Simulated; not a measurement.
# CHOSi (quartet): one geometry, many settings at a displaced geometry (v1)

Aim: run CHOSi (quartet) at one geometry under a spread of methods and options, and see what each costs and gives.

Program: an electronic-structure code, Gaussian basis. Level of theory: the settings change from run to run. These are calculated values, not measurements.

21 further runs of the same task are left out: 10 that didn't finish, 11 set aside as unsound or not needed. Runs told in other sessions of the task aren't counted.

### 1 What is computed

The geometry is a PBE0/def2-TZVP stationary point (not a proven minimum) with its atoms shifted at random (size 0.040 Å).

4 atoms, charge 0, spin multiplicity 4.

Atoms are counted from 1 here; the program's logs count them from 0.

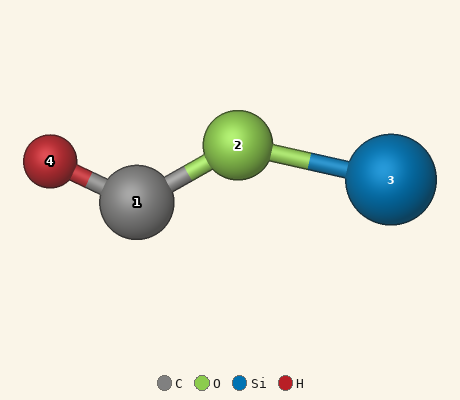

The structure; carbon grey, oxygen green, silicon blue, hydrogen red; atoms are numbered from 1 in the order of the file.

### 2 CASCI(7,6)/STO-3G

The input, in.yaml:

```yaml
crystal:
  periodic: [false, false, false]
  atoms:
    - {symbol: C, position_ang: [-0.021965, -0.326660, 1.676625]}
    - {symbol: O, position_ang: [-0.022798, 0.319312, 0.562980]}
    - {symbol: Si, position_ang: [0.025166, -0.046392, -1.132402]}
    - {symbol: H, position_ang: [-0.077611, 0.116643, 2.638342]}
basis:
  gaussian: {orbitals: STO-3G}
magnetization: {spin_polarized: false, initial_magnetization: 3}
hamiltonian: {pseudopotentials: {relativity: scalar}}
correlation: {active_space: {window: {electrons: 7, orbitals: 6}, fixed_orbitals: true}}
accuracy: high
output: {forces: true}
```

Started as:

```
$ dft run in.yaml --threads 1 --pin off --events-out ev --progress --plain --max-ram 2393MiB
```

The program printed:

```text
Functional definition: HF
  name "HF"
  cite "Fock, Z. Phys. 61, 126 (1930) doi:10.1007/BF01340294"
  parent pbe
  exchange = exact_x
  correlation = 0
349 factors; integrals over basis functions are off by at most 1.2e-8 eV
mean field evaluation 1: about -10822.3496 eV, gradient 1.0e1 eV
mean field evaluation 2: about -10822.4457 eV, gradient 1.0e1 eV
mean field evaluation 4: about -10823.7874 eV, gradient 3.5e0 eV
mean field evaluation 8: about -10823.9176 eV, gradient 6.5e-2 eV
mean field evaluation 16: about -10823.7477 eV, gradient 9.6e-1 eV
mean field evaluation 32: about -10823.8418 eV, gradient 2.3e0 eV
mean field -10823.91648188 eV, -397.7715939951 hartree, gradient 2.1e-8 eV, S^2 3.750000; 5 other end points of the search recorded, 0 dependent functions left out
reference -10823.91648188 eV, -397.7715939951 hartree; 16, 13 occupied and 4, 7 virtual orbitals, 349 factors
state -10824.23580532 eV, -397.7833289150 hartree
the calculation of the forces begins
Total energy: -10824.23580532 eV, -397.7833289150 hartree
Relativity: scalar
Atom 0 at    -0.021965    -0.326660     1.676625 Å, force     0.123878    -3.098045     1.078229 eV/Å
Atom 1 at    -0.022798     0.319312     0.562980 Å, force     0.017506     2.039787    -5.027001 eV/Å
Atom 2 at     0.025166    -0.046392    -1.132402 Å, force    -0.060141     0.185106     2.791068 eV/Å
Atom 3 at    -0.077611     0.116643     2.638342 Å, force    -0.081242     0.873152     1.157704 eV/Å
Dipole moment:     0.005081    -0.047863    -0.226359 e Å
```

Wall time 0.42 s (1 thread of Arm Neoverse V1, shared host).

From the report: 90 determinants; active occupations 1.99, 1.98, 1.00, 1.00, 1.00, 0.03.

### 3 NEVPT4(SD)(5,4)/6-31G

The input, in.yaml:

```yaml
crystal:
  periodic: [false, false, false]
  atoms:
    - {symbol: C, position_ang: [-0.021965, -0.326660, 1.676625]}
    - {symbol: O, position_ang: [-0.022798, 0.319312, 0.562980]}
    - {symbol: Si, position_ang: [0.025166, -0.046392, -1.132402]}
    - {symbol: H, position_ang: [-0.077611, 0.116643, 2.638342]}
basis:
  gaussian: {orbitals: 6-31G}
magnetization: {spin_polarized: false, initial_magnetization: 3}
correlation: {method: fic_nevpt4_sd, electrons: outside_noble_gas, active_space: {window: {electrons: 5, orbitals: 4}}}
```

Launched as before.

The program printed, cut to the lines that bear on the results:

```text
Functional definition: HF
  name "HF"
  cite "Fock, Z. Phys. 61, 126 (1930) doi:10.1007/BF01340294"
  parent pbe
[...]
374 factors; integrals over basis functions are off by at most 2.7e-4 eV
[...]
mean field -10939.70217644 eV, -402.0266397878 hartree, gradient 2.8e-6 eV, S^2 3.750000; 7 other end points of the search recorded, 0 dependent functions left out
reference -10939.70217644 eV, -402.0266397878 hartree; 16, 13 occupied and 17, 20 virtual orbitals, 374 factors
state -10939.70217644 eV, -402.0266397878 hartree
state -10939.70217644 eV, -402.0266397878 hartree; corrected -10945.78013169 eV, -402.2500005232 hartree
WARN: 1 active orbitals are nearly empty or full. The corrections depend on them more than the energy does, and are more stable in an active space without them
Total energy: -10945.78013169 eV, -402.2500005232 hartree
```

Run time: 1.7 s. Hardware: 1 thread of Arm Neoverse V1, shared host.

From the report: 4 determinants; active occupations 2.00, 1.00, 1.00, 1.00. The report marks this result as in doubt.

### 4 CCSD(T) on UHF/6-31G*

The input, in.yaml:

```yaml
crystal:
  periodic: [false, false, false]
  atoms:
    - {symbol: C, position_ang: [-0.021965, -0.326660, 1.676625]}
    - {symbol: O, position_ang: [-0.022798, 0.319312, 0.562980]}
    - {symbol: Si, position_ang: [0.025166, -0.046392, -1.132402]}
    - {symbol: H, position_ang: [-0.077611, 0.116643, 2.638342]}
basis:
  gaussian: {orbitals: "6-31G*"}
magnetization: {spin_polarized: true, initial_magnetization: 3}
correlation: {method: ccsd_t, electrons: valence}
output: {forces: true}
```

Same command.

The program printed, cut to the lines that bear on the results:

```text
Functional definition: HF
  name "HF"
  cite "Fock, Z. Phys. 61, 126 (1930) doi:10.1007/BF01340294"
  parent pbe
[...]
467 factors; integrals over basis functions are off by at most 1.2e-3 eV
[...]
mean field -10941.45362027 eV, -402.0910041612 hartree, gradient 1.5e-6 eV, S^2 3.781335; 6 other end points of the search recorded, 0 dependent functions left out
determinant -10941.45362027 eV, -402.0910041612 hartree, with singles and doubles -10950.86070888 eV, -402.4367082914 hartree
determinant -10941.14037518 eV, -402.0794926165 hartree, with singles and doubles -10950.38634180 eV, -402.4192756229 hartree
determinant -10938.75819886 eV, -401.9919492515 hartree, with singles and doubles -10948.64021671 eV, -402.3551067092 hartree
determinant -10941.45362027 eV, -402.0910041612 hartree, with singles and doubles -10950.86925369 eV, -402.4370223073 hartree
[...]
7 core orbitals not correlated: weight in the atoms' cores, before any rotation towards them, 1.000 or more for the frozen orbitals, at most 0.000 for the correlated occupied ones
reference -10941.45362027 eV, -402.0910041612 hartree; 9, 6 occupied and 35, 38 virtual orbitals, 467 factors
second order -8.63373213 eV of doubles, -0.00000000 eV of singles
cycle   1  -9.41563499 eV  change   -1.6e-6 eV  update   1.9e-6
[...]
cycle   8  -9.41563534 eV  change    4.4e-8 eV  update   1.7e-7
perturbative correction -0.28902714 eV, -0.0106215514 hartree
[...]
Total energy: -10951.15828274 eV, -402.4476439292 hartree
Atom 0 at    -0.021965    -0.326660     1.676625 Å, force     0.081998    -1.582443    -0.089322 eV/Å
Atom 1 at    -0.022798     0.319312     0.562980 Å, force    -0.022954     0.998426    -1.208433 eV/Å
Atom 2 at     0.025166    -0.046392    -1.132402 Å, force     0.003327    -0.079927     0.267009 eV/Å
Atom 3 at    -0.077611     0.116643     2.638342 Å, force    -0.062371     0.663944     1.030745 eV/Å
Dipole moment:    -0.008448     0.026825     0.171421 e Å
```

Wall time 18 s (1 thread of Arm Neoverse V1, shared host).

From the report: ⟨S²⟩ of the determinant 3.781 (pure quartet: 3.75); correlation -9.7047 eV; T1 0.039; largest double amplitude 0.08.

### 5 NEVPT4(SD)(9,6)/6-31G

The input, in.yaml:

```yaml
crystal:
  periodic: [false, false, false]
  atoms:
    - {symbol: C, position_ang: [-0.021965, -0.326660, 1.676625]}
    - {symbol: O, position_ang: [-0.022798, 0.319312, 0.562980]}
    - {symbol: Si, position_ang: [0.025166, -0.046392, -1.132402]}
    - {symbol: H, position_ang: [-0.077611, 0.116643, 2.638342]}
basis:
  gaussian: {orbitals: 6-31G}
magnetization: {spin_polarized: false, initial_magnetization: 3}
correlation: {method: fic_nevpt4_sd, electrons: outside_noble_gas, active_space: {window: {electrons: 9, orbitals: 6}, states: [{multiplicity: 4, weights: [1, 1]}]}}
scf: {lower_state_search: off}
```

Launched as before.

The program printed, cut to the lines that bear on the results:

```text
Functional definition: HF
  name "HF"
  cite "Fock, Z. Phys. 61, 126 (1930) doi:10.1007/BF01340294"
  parent pbe
[...]
683 factors; integrals over basis functions are off by at most 6.0e-8 eV
[...]
mean field -10939.70248502 eV, -402.0266511277 hartree, gradient 2.4e-6 eV, S^2 3.750000; 0 other end points of the search recorded, 0 dependent functions left out
reference -10939.70248502 eV, -402.0266511277 hartree; 16, 13 occupied and 17, 20 virtual orbitals, 683 factors
state -10939.70722214 eV, -402.0268252137 hartree
state -10933.86910513 eV, -401.8122783710 hartree
state -10939.70722214 eV, -402.0268252137 hartree; corrected -10945.72857486 eV, -402.2481058448 hartree
state -10933.86910513 eV, -401.8122783710 hartree; corrected -10940.09420886 eV, -402.0410467135 hartree
Total energy: -10942.91139186 eV, -402.1445762791 hartree
Checks for a lower state left out: stability, starts, cluster_reference, orbital_swaps, neighbouring_geometries, increment
```

Run time: 1.8 s. Hardware: 1 thread of Arm Neoverse V1, shared host.

From the report: 20 determinants; active occupations (of the averaged states) 2.00, 2.00, 1.50, 1.50, 1.00, 1.00.

### 6 HF (ROHF)/cc-pVDZ

The input, in.yaml:

```yaml
crystal:
  periodic: [false, false, false]
  atoms:
    - {symbol: C, position_ang: [-0.021965, -0.326660, 1.676625]}
    - {symbol: O, position_ang: [-0.022798, 0.319312, 0.562980]}
    - {symbol: Si, position_ang: [0.025166, -0.046392, -1.132402]}
    - {symbol: H, position_ang: [-0.077611, 0.116643, 2.638342]}
basis:
  gaussian: {orbitals: cc-pVDZ, point_charges: [{charge: 1.00, position_ang: [4.261, -0.927, 0.611]}]}
magnetization: {spin_polarized: false, initial_magnetization: 3}
hamiltonian: {xc: hf, pseudopotentials: {relativity: scalar}}
output: {orbitals: {seedname: orbitals}}
```

Same command.

The program printed:

```text
Functional definition: HF
  name "HF"
  cite "Fock, Z. Phys. 61, 126 (1930) doi:10.1007/BF01340294"
  parent pbe
  exchange = exact_x
  correlation = 0
488 factors; integrals over basis functions are off by at most 1.4e-3 eV
mean field evaluation 1: about -10956.6638 eV, gradient 1.9e1 eV
mean field evaluation 2: about -10956.6683 eV, gradient 1.9e1 eV
mean field evaluation 4: about -10958.2428 eV, gradient 5.0e0 eV
mean field evaluation 8: about -10958.3794 eV, gradient 2.8e-1 eV
mean field evaluation 16: about -10958.3808 eV, gradient 5.7e-6 eV
mean field evaluation 32: about -10958.1071 eV, gradient 1.8e0 eV
mean field evaluation 64: about -10955.7284 eV, gradient 4.6e0 eV
mean field evaluation 96: about -10958.3793 eV, gradient 2.9e-1 eV
mean field -10958.38082522 eV, -402.7130674696 hartree, gradient 5.7e-6 eV, S^2 3.750000; 3 other end points of the search recorded, 0 dependent functions left out
reference -10958.38082522 eV, -402.7130674696 hartree; 16, 13 occupied and 35, 38 virtual orbitals, 488 factors
Total energy: -10958.38082522 eV, -402.7130674696 hartree
Relativity: scalar
```

Wall time 1.1 s (1 thread of Arm Neoverse V1, shared host).

### 7 MP2 on UHF/STO-3G

The input, in.yaml:

```yaml
crystal:
  periodic: [false, false, false]
  atoms:
    - {symbol: C, position_ang: [-0.021965, -0.326660, 1.676625]}
    - {symbol: O, position_ang: [-0.022798, 0.319312, 0.562980]}
    - {symbol: Si, position_ang: [0.025166, -0.046392, -1.132402]}
    - {symbol: H, position_ang: [-0.077611, 0.116643, 2.638342]}
basis:
  gaussian: {orbitals: STO-3G}
magnetization: {spin_polarized: true, initial_magnetization: 3}
correlation: {method: mp2, electrons: outside_noble_gas}
scf: {lower_state_search: full}
```

The command is unchanged.

The program printed, cut to the lines that bear on the results:

```text
Functional definition: HF
  name "HF"
  cite "Fock, Z. Phys. 61, 126 (1930) doi:10.1007/BF01340294"
  parent pbe
[...]
248 factors; integrals over basis functions are off by at most 2.6e-5 eV
[...]
mean field -10809.98216947 eV, -397.2595174588 hartree, gradient 1.8e-6 eV, S^2 3.763579; 10 other end points of the search recorded, 0 dependent functions left out
7 core orbitals not correlated: weight in the atoms' cores, before any rotation towards them, 1.000 or more for the frozen orbitals, at most 0.000 for the correlated occupied ones
reference -10809.98216947 eV, -397.2595174588 hartree; 9, 6 occupied and 4, 7 virtual orbitals, 248 factors
second order -2.39596501 eV of doubles, -0.00000000 eV of singles
Total energy: -10812.37813448 eV, -397.3475675490 hartree
```

It took 0.36 s on 1 thread of Arm Neoverse V1, shared host.

From the report: ⟨S²⟩ of the determinant 3.764 (pure quartet: 3.75).

### 8 CCSDT on UHF/STO-3G

in.yaml, as its differences from that of step 7:

```diff
@@ -10,3 +10,3 @@
 magnetization: {spin_polarized: true, initial_magnetization: 3}
-correlation: {method: mp2, electrons: outside_noble_gas}
-scf: {lower_state_search: full}
+correlation: {method: ccsdt, electrons: valence, diis_vectors: 4}
+output: {forces: true}
```

The command is unchanged.

The program printed, cut to the lines that bear on the results:

```text
Functional definition: HF
  name "HF"
  cite "Fock, Z. Phys. 61, 126 (1930) doi:10.1007/BF01340294"
  parent pbe
[...]
343 factors; integrals over basis functions are off by at most 4.4e-8 eV
[...]
mean field -10809.98230869 eV, -397.2595225750 hartree, gradient 1.8e-6 eV, S^2 3.763579; 5 other end points of the search recorded, 0 dependent functions left out
determinant -10809.98230869 eV, -397.2595225750 hartree, with singles and doubles -10813.04115691 eV, -397.3719331740 hartree
determinant -10809.64912018 eV, -397.2472781232 hartree, with singles and doubles -10812.47525272 eV, -397.3511365786 hartree
7 core orbitals not correlated: weight in the atoms' cores, before any rotation towards them, 1.000 or more for the frozen orbitals, at most 0.000 for the correlated occupied ones
reference -10809.98230869 eV, -397.2595225750 hartree; 9, 6 occupied and 4, 7 virtual orbitals, 343 factors
second order -2.39596932 eV of doubles, -0.00000000 eV of singles
cycle   1  -2.63804217 eV  change   -2.4e-1 eV  update   1.2e-1
[...]
cycle  37  -3.26227713 eV  change   -2.0e-8 eV  update   1.6e-7
[...]
Total energy: -10813.24458581 eV, -397.3794090482 hartree
Atom 0 at    -0.021965    -0.326660     1.676625 Å, force     0.178017    -3.911252     0.760699 eV/Å
Atom 1 at    -0.022798     0.319312     0.562980 Å, force    -0.044383     2.827327    -3.575740 eV/Å
Atom 2 at     0.025166    -0.046392    -1.132402 Å, force    -0.000135    -0.245360     0.730563 eV/Å
Atom 3 at    -0.077611     0.116643     2.638342 Å, force    -0.133499     1.329285     2.084478 eV/Å
Dipole moment:    -0.001355     0.007297    -0.028715 e Å
```

Run time: 3.7 s. Hardware: 1 thread of Arm Neoverse V1, shared host.

From the report: ⟨S²⟩ of the determinant 3.764 (pure quartet: 3.75); correlation -3.2623 eV; T1 0.044; largest double amplitude 0.08.

### 9 CCSD(T) on ROHF/6-31G*

in.yaml, as its differences from that of step 8:

```diff
@@ -8,5 +8,4 @@
 basis:
-  gaussian: {orbitals: STO-3G}
-magnetization: {spin_polarized: true, initial_magnetization: 3}
-correlation: {method: ccsdt, electrons: valence, diis_vectors: 4}
-output: {forces: true}
+  gaussian: {orbitals: "6-31G*"}
+magnetization: {spin_polarized: false, initial_magnetization: 3}
+correlation: {method: ccsd_t, electrons: all}
```

The command is unchanged.

The program printed, cut to the lines that bear on the results:

```text
Functional definition: HF
  name "HF"
  cite "Fock, Z. Phys. 61, 126 (1930) doi:10.1007/BF01340294"
  parent pbe
[...]
467 factors; integrals over basis functions are off by at most 1.2e-3 eV
[...]
mean field -10941.21951985 eV, -402.0824011294 hartree, gradient 7.3e-6 eV, S^2 3.750000; 7 other end points of the search recorded, 0 dependent functions left out
[...]
determinant -10941.21951985 eV, -402.0824011294 hartree, with singles and doubles -10951.33743545 eV, -402.4542276695 hartree
determinant -10940.90457758 eV, -402.0708272145 hartree, with singles and doubles -10950.86492825 eV, -402.4368633502 hartree
determinant -10941.21951985 eV, -402.0824011294 hartree, with singles and doubles -10951.34723427 eV, -402.4545877695 hartree
determinant -10940.90457758 eV, -402.0708272145 hartree, with singles and doubles -10950.86615103 eV, -402.4369082866 hartree
[...]
reference -10941.21951985 eV, -402.0824011294 hartree; 16, 13 occupied and 35, 38 virtual orbitals, 467 factors
second order -9.23285729 eV of doubles, -0.13582839 eV of singles
cycle   1  -10.12771530 eV  change   -8.8e-7 eV  update   2.1e-6
perturbative correction -0.30177688 eV, -0.0110900956 hartree
Total energy: -10951.64901203 eV, -402.4656778977 hartree
```

Wall time 30 s (1 thread of Arm Neoverse V1, shared host).

From the report: correlation -10.4295 eV; T1 0.032; largest double amplitude 0.08.

### 10 CCSD on UHF/cc-pVDZ

in.yaml, as its differences from that of step 9:

```diff
@@ -8,4 +8,4 @@
 basis:
-  gaussian: {orbitals: "6-31G*"}
-magnetization: {spin_polarized: false, initial_magnetization: 3}
-correlation: {method: ccsd_t, electrons: all}
+  gaussian: {orbitals: cc-pVDZ}
+magnetization: {spin_polarized: true, initial_magnetization: 3}
+correlation: {method: ccsd, electrons: outside_noble_gas}
```

The command is unchanged.

The program printed, cut to the lines that bear on the results:

```text
Functional definition: HF
  name "HF"
  cite "Fock, Z. Phys. 61, 126 (1930) doi:10.1007/BF01340294"
  parent pbe
[...]
488 factors; integrals over basis functions are off by at most 1.4e-3 eV
[...]
mean field -10942.12157614 eV, -402.1155510869 hartree, gradient 3.2e-6 eV, S^2 3.787282; 7 other end points of the search recorded, 0 dependent functions left out
determinant -10942.12157614 eV, -402.1155510869 hartree, with singles and doubles -10951.92177800 eV, -402.4757018623 hartree
determinant -10941.80829849 eV, -402.1040383455 hartree, with singles and doubles -10951.44355737 eV, -402.4581275781 hartree
determinant -10942.12157614 eV, -402.1155510869 hartree, with singles and doubles -10951.93188042 eV, -402.4760731193 hartree
determinant -10941.80829849 eV, -402.1040383455 hartree, with singles and doubles -10951.44538607 eV, -402.4581947819 hartree
7 core orbitals not correlated: weight in the atoms' cores, before any rotation towards them, 1.000 or more for the frozen orbitals, at most 0.000 for the correlated occupied ones
reference -10942.12157614 eV, -402.1155510869 hartree; 9, 6 occupied and 35, 38 virtual orbitals, 488 factors
second order -8.93499846 eV of doubles, -0.00000000 eV of singles
cycle   1  -9.81030611 eV  change   -1.8e-6 eV  update   2.0e-6
Total energy: -10951.93188226 eV, -402.4760731869 hartree
```

It took 9.5 s on 1 thread of Arm Neoverse V1, shared host.

From the report: ⟨S²⟩ of the determinant 3.787 (pure quartet: 3.75); correlation -9.8103 eV; T1 0.041; largest double amplitude 0.08.

### 11 The runs in one table

Where basis and cores are those of an earlier UCCSDT(Q)/cc-pVDZ run (-10952.3168 eV), and the records show the same count of frozen orbitals and kind of state, the miss against it is given; a blank cell means that this couldn't be shown. † marks a result that the program doubts.

```tsv
level	correlated	functions	energy (eV)	from UCCSDT(Q) (meV)	time
CASCI(7,6)/STO-3G (relativity set)		20	-10824.2358		0.42 s
NEVPT4(SD)(5,4)/6-31G †	outside noble gas	33	-10945.7801		1.7 s
CCSD(T) on UHF/6-31G*	valence	51	-10951.1583		18 s
NEVPT4(SD)(9,6)/6-31G (mean of several states)	outside noble gas	33	-10942.9114		1.8 s
HF (ROHF)/cc-pVDZ (beside a point charge, relativity set)		51	-10958.3808		1.1 s
MP2 on UHF/STO-3G	outside noble gas	20	-10812.3781		0.36 s
CCSDT on UHF/STO-3G	valence	20	-10813.2446		3.7 s
CCSD(T) on ROHF/6-31G*	all	51	-10951.6490		30 s
CCSD on UHF/cc-pVDZ	outside noble gas	51	-10951.9319	384.9	9.5 s
```

### 12 What came out

| quantity | value |
| --- | --- |
| runs | 9 |
| quickest | MP2 on UHF/STO-3G, 0.36 s |
| slowest | CCSD(T) on ROHF/6-31G*, 30 s |

What this shows: Total energies in different bases, with other cores or another treatment of relativity can't be set against each other. CCSD(T) on ROHF/6-31G* took 83 times as long as MP2 on UHF/STO-3G; the jobs differ in more than the method.
